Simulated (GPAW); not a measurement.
# Local fields in the dielectric function of Cu2O (Cuprite), part 2 of 2

Aim: the dielectric function of Cu2O (Cuprite), with and without local fields.

GPAW 26.7.0; PBE and many-body steps on it, plane waves.

So far. Step 4 (ALDA response): The static value is 9.43. Step 5 (RPA response, local-field cutoff (6×6×6 mesh, 102 …): The static value is 9.74.

The database entry behind the starting cell differs from later determinations by our own check (0.1 to 0.3 % short, probably kX units), so it need not match the best structure at ambient conditions.

## Step 7: RPA response, scissors (6×6×6 mesh, 102 bands, screening to 50 eV, broadening 0.2 eV)

Level of this step: linear response, RPA, on PBE, plane waves, PAW (GPAW).

run.py

```python
import json
import numpy as np
from gpaw.mpi import world
from gpaw.response.df import DielectricFunction

df = DielectricFunction('full.gpw',
    ecut=50,
    nbands=102,
    eta=0.2,
    frequencies={'type': 'nonlinear', 'domega0': 0.05, 'omega2': 10.0},
    intraband=False,
    eshift=1.5,
    txt='df.txt')
res = {'optical': {}, 'eels': []}
for d in 'x':
    y0, y = df.get_dielectric_function(direction=d, xc='RPA', filename=None)
    res['optical'][d] = [y0.real, y0.imag, y.real, y.imag]
res['w'] = df.get_frequencies()
for q_c in []:
    res['eels'].append(df.get_eels_spectrum(q_c=q_c, xc='RPA', filename=None))

if world.rank == 0:
    with open('result.json', 'w') as f:
        json.dump(res, f, default=lambda x: x.tolist())
```

Run with:

```sh
$ mpirun -n 4 gpaw python run.py
```

Numbers of over 12 decimals in the logs are rounded to 6 here.

Log:

```text
Using integrator: PointIntegrator
NonLinearFrequencyDescriptor(from 0.000 to 73.126 eV, 364 points)
Nonperiodic BCs:  [False False False]
Using integrator: PointIntegrator
NonLinearFrequencyDescriptor(from 0.000 to 73.126 eV, 364 points)
Nonperiodic BCs:  [False False False]

Calculating chi0 body with:
    Ground state adapter containing:
    Number of spins: 1
    Number of kpoints: 216
    Number of irreducible kpoints: 20
    Number of completely occupied states: 28
    Number of partially occupied states: 28
    Occupied states memory: 6.675720 M / cpu

[...]
Number of spins: 1
    Number of kpoints: 216
    Number of irreducible kpoints: 20
    Number of completely occupied states: 28
    Number of partially occupied states: 28
    Occupied states memory: 6.675720 M / cpu

    Linear response parametrization:
    Number of frequency points: 364
    Planewave cutoff: 50.0
    Number of bands: 102
    Number of planewaves: 81
    Broadening (eta): 0.2
Integrating chi0 head and wings.

Symmetries of q_c:
    Direct symmetries (Uq -> q): 24
    Indirect symmetries (TUq -> q): 24
In total 48 allowed symmetries.

  [... matrices ...]
20 groups of equivalent kpoints. 90.740741% reduction.

Integral kind: spectral function wings
```

The job ended after 21 s (4 MPI ranks of AMD EPYC 7R43, shared host; peak memory 1.4 GiB; 83 s of CPU time).

This step gave:

```
ε at zero frequency           : 6.754
the same without local fields : 7.026
```

The static value is 6.75.

The ε₂ has structure finer than the step of the table below, so its rows give means over 2 eV, whole bins alone (the curve runs from 0 to 39.8 eV). Peaks (eV: height): xx, no local fields 5.0: 11.7; xx, local fields 5.0: 11.1.

RPA, broadening 0.2 eV. Table of ε₂ by photon energy; means over each step:

```
photon energy (eV)  xx, no local fields  xx, local fields
                 2                 1.10              1.05
                 4                 7.44              6.96
                 6                 7.03              6.91
                 8                 3.05              3.01
                10                 2.53              2.44
                12                 1.87              1.71
                14                 1.38              1.29
                16                 1.05             0.971
                18                0.904             0.832
                20                0.859             0.744
                22                0.639             0.522
                24                0.495             0.440
                26                0.442             0.403
                28                0.373             0.351
                30                0.366             0.322
                32                0.418             0.403
                34                0.344             0.346
                36                0.301             0.288
                38                0.281             0.268
```

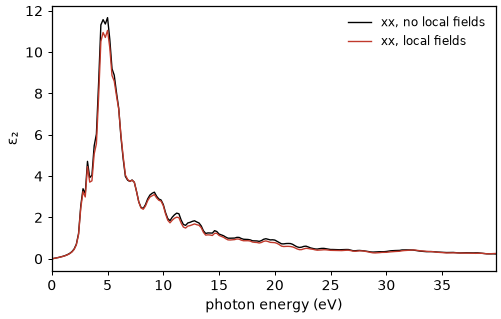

ε₂, plotted against photon energy.

## Step 8: RPA response, q off the mesh (6×6×6 mesh, 102 bands, screening to 30 eV, broadening 0.2 eV)

run.py, as its differences from that of step 7:

```diff
@@ -6,3 +6,3 @@
 df = DielectricFunction('full.gpw',
-    ecut=50,
+    ecut=30,
     nbands=102,
@@ -11,3 +11,2 @@
     intraband=False,
-    eshift=1.5,
     txt='df.txt')
@@ -18,3 +17,3 @@
 res['w'] = df.get_frequencies()
-for q_c in []:
+for q_c in [[0.137, 0, 0]]:
     res['eels'].append(df.get_eels_spectrum(q_c=q_c, xc='RPA', filename=None))
```

Run with:

```sh
$ mpirun -n 4 gpaw python run.py
```

Log:

```text
Using integrator: PointIntegrator
NonLinearFrequencyDescriptor(from 0.000 to 73.126 eV, 364 points)
Nonperiodic BCs:  [False False False]
Using integrator: PointIntegrator
NonLinearFrequencyDescriptor(from 0.000 to 73.126 eV, 364 points)
Nonperiodic BCs:  [False False False]

Calculating chi0 body with:
    Ground state adapter containing:
    Number of spins: 1
    Number of kpoints: 216
    Number of irreducible kpoints: 20
    Number of completely occupied states: 28
    Number of partially occupied states: 28
    Occupied states memory: 6.675720 M / cpu

[...]
Number of frequency points: 364
    Planewave cutoff: 30.0
    Number of bands: 102
    Number of planewaves: 28
    Broadening (eta): 0.2
    comm.size: 4
    kncomm.size: 4
    blockcomm.size: 1

    Memory estimate of potentially large arrays:
        chi0_wGG: 4.3544921875 M / cpu
Integrating chi0 body.

Symmetries of q_c:
    Direct symmetries (Uq -> q): 4
    Indirect symmetries (TUq -> q): 4
In total 8 allowed symmetries.

  [... matrices ...]
60 groups of equivalent kpoints. 72.222222% reduction.

Integral kind: spectral function

--- the script ended with ---
ValueError: Requested k-point is not on the grid. Please check that your q-points of interest are commensurate with the k-point grid.
```

Wall time 27 s (4 MPI ranks); peak memory 1.2 GiB.

The run stopped with an error after 27 s.

The program's words: ValueError: Requested k-point is not on the grid. Please check that your q-points of interest are commensurate with the k-point grid.

The fault put into this input: q off the mesh.

## Step 9: The runs together

Times are wall times on 4 MPI ranks of AMD EPYC 7R43, shared host, good to a factor of about two.

```
                                                                                           run  ε(0)  without local fields  time
                                                                                  RPA response  9.30                  9.74  63 s
                                                                                 ALDA response  9.43                  9.74  38 s
RPA response, local-field cutoff (6×6×6 mesh, 102 bands, screening to 5 eV, broadening 0.2 eV)  9.74                  9.74  24 s
       RPA response, fewer bands (6×6×6 mesh, 30 bands, screening to 50 eV, broadening 0.2 eV)  6.27                  6.37  12 s
         RPA response, scissors (6×6×6 mesh, 102 bands, screening to 50 eV, broadening 0.2 eV)  6.75                  7.03  21 s
```

## Step 10: What came out

* RPA response: ε(0) 9.30
* ALDA response: ε(0) 9.43
* RPA response, local-field cutoff (6×6×6 mesh, 102 bands, screening to 5 eV, broadening 0.2 eV): ε(0) 9.74
* RPA response, fewer bands (6×6×6 mesh, 30 bands, screening to 50 eV, broadening 0.2 eV): ε(0) 6.27
* RPA response, scissors (6×6×6 mesh, 102 bands, screening to 50 eV, broadening 0.2 eV): ε(0) 6.75

What this shows: In the optical limit the electronic ε(0) is 9.30, against 9.74 without local fields. ALDA response: ε(0) = 9.43. RPA response, local-field cutoff (6×6×6 mesh, 102 bands, screening to 5 eV, broadening 0.2 eV): ε(0) = 9.74. RPA response, fewer bands (6×6×6 mesh, 30 bands, screening to 50 eV, broadening 0.2 eV): ε(0) = 6.27. RPA response, scissors (6×6×6 mesh, 102 bands, screening to 50 eV, broadening 0.2 eV): ε(0) = 6.75. ε(0) converges slowly with a Γ-centred mesh, and this one is not shown settled. Unless a shift is named, the levels are those of the density functional, and only a kernel with a long-range part can bind an exciton.

[Paths, hosts, dates, memory and timing lines, banners, echoed tables and standing remarks are left out of the program output.]

[Logs are printed without paths, hosts, clocks, repeated set-up lines and the standing remarks that a program may print on its own settings, such as how far it seeks lower states.]

[Runs of the session that timed out or met a known fault of the program may be left out.]

[Hosts, paths, dates, database ids (printed as entryN), source tags and the programs' standing remarks are cut or masked in the printed files.]
